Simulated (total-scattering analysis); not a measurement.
# G(r) of liquid K(Br₀.₅₈,Cl₀.₄₂)

600 atoms of liquid K(Br₀.₅₈,Cl₀.₄₂) at 1400 K were simulated by classical molecular dynamics, Lennard-Jones and Coulomb ion parameters for SPC/E (Joung and Cheatham, J. Phys. Chem. B 112, 9020 (2008)), full charges. The density is 1.49 g/cm³. All curves are averages over 8.4 ps. How it was made: 600 atoms placed at random at 2.01 g/cm³, melted at 1800 K for 8 ps, cooled at 100 K/ps. Whether it lies above its melting point isn't tested.

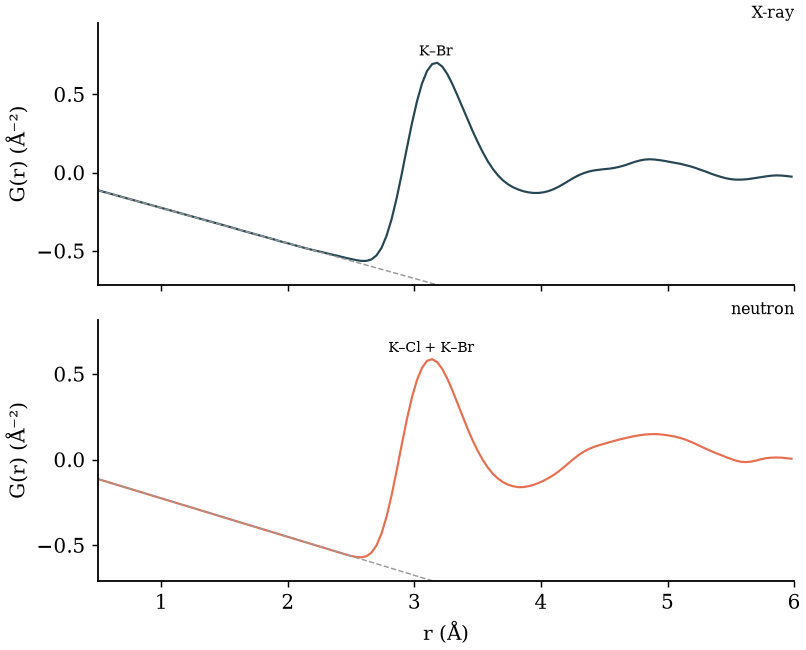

In the X-ray curve the peak at 3.17 Å comes mainly from K–Br pairs. In the neutron curve the peak at 3.13 Å comes mainly from K–Cl and K–Br pairs together. X-rays bring out K–Br (36 % of their weight at Q = 0, 21 % for neutrons), neutrons Br–Cl (23 % against 14 %). At small r no two atoms meet, and G(r) follows −4πρ₀r (dashed) with ρ₀ = 0.0179 atoms per Å³. Measured curves are checked by that slope. The curves include the broadening of a measurement up to Q = 25 Å⁻¹ with a Lorch window.

The run (LAMMPS, dynamics of 14136 steps in all, K300Br173Cl127, 600 atoms) took 26 s on 1 thread of Arm Neoverse V1, shared host.
